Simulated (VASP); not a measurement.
# HgPbSe2: pressure against volume, fitted and tested on a withheld row

System: HgPbSe2, 1 Pb, 1 Hg and 2 Se in the cell, space group P-4m2. It takes the structure of a Materials Project entry for CdHgSe2 (space group 115 there), with some of its atoms replaced by other elements, volume scaled by an estimate. From the study “HgPbSe2: structure and properties in VASP”.

Method: MS2; plane waves and PAW (Pb_d, Hg, Se); invented cell; MS2; plane waves and PAW (Pb_d, Hg, Se); invented cell (VASP 6.6.1). Settings shared by all rows: PAW datasets (Pb_d, Hg, Se), PAW release PBE 64, 5×5×4 k-mesh, ENCUT 400 eV, ISMEAR 0, SIGMA 0.05 eV. The other levels ran on the cell relaxed with MS2, and without spin-orbit coupling unless named. Spin-orbit coupling is left out, and with elements this heavy it would split and shift bands near the edges, and it can change the kind of a small gap. All values are for a static lattice at zero temperature.

Each row is one run; the cell is scaled evenly and the fractional positions agree within 0.0002.

Computed values, one withheld:

| volume (Å³/atom) | pressure (GPa) |
| --- | --- |
| 32.157 | 2.870 |
| 32.842 | 1.799 |
| 33.526 | 0.844 |
| 34.21 | -0.014 |
| 34.894 | ? |
| 35.578 | -1.462 |
| 36.263 | -2.072 |

**Question.** Choose a law, fit it, and give the withheld pressure (volume = 34.894 Å³/atom).

**Law.** The bulk modulus is B = −dP/d ln V, and it changes with volume, so the pressure is fitted as a parabola in u = ln(V/34.21). In symbols, P = c0 + c1 u + c2 u², with pressure in GPa.

**Fit.** Least squares on 6 rows gives c0 = -0.01545, c1 = -40.7257 and c2 = 94.4013.

| volume (Å³/atom) | u | computed | fit | computed − fit |
| --- | --- | --- | --- | --- |
| 32.157 | -0.061888 | 2.870 | 2.8665 | 0.0035 |
| 32.842 | -0.04081 | 1.799 | 1.8038 | -0.0048 |
| 33.526 | -0.020197 | 0.844 | 0.8456 | -0.0016 |
| 34.21 | 0 | -0.014 | -0.0155 | 0.0014 |
| 35.578 | 0.039209 | -1.462 | -1.4672 | 0.0052 |
| 36.263 | 0.05828 | -2.072 | -2.0683 | -0.0037 |

At V = 34.21, where u = 0, the slope gives B = −dP/d ln V = 40.7 GPa. The fit crosses zero pressure at u = -3.8e-4, V = 34.2 Å³/atom.

Shape and fractional positions are held, so this modulus can lie above that of a cell free to relax.

**Prediction.** At volume = 34.894 Å³/atom, u = 0.019797, so the law predicts -0.7847 GPa. The computed value is -0.778 GPa, 0.0067 above the prediction (0.9 % of it). The row lies between fitted rows, so this is an interpolation. The miss is 1.8 times the rms residual of the fit, 0.0036.

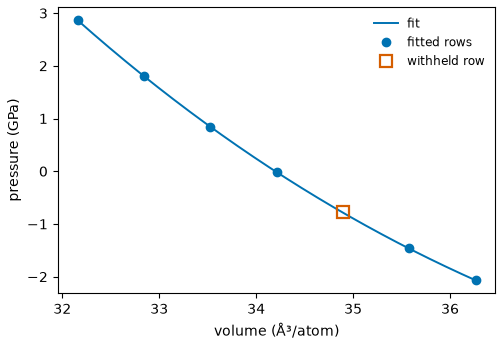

The rows, the fitted law and the withheld row.

Wall times in the study that this comes from, which may hold more runs than are used here (VASP, SCF, MS2, HgPbSe2, 4 atoms, k-mesh 5×5×4, cutoff 400 eV): 7 runs, 47 to 50 s each, on 2 MPI ranks of AMD EPYC 9R45 (Zen 5), shared host.

[Hosts, paths, dates, database ids (printed as entryN), source tags and the programs' standing remarks are cut or masked in the printed files.]

[A measured line is paired with the nearest computed mode of its activity, which favours agreement.]

[In band tables of VASP the shares of atoms and orbitals are scaled to a sum of 1 inside the atoms' spheres.]
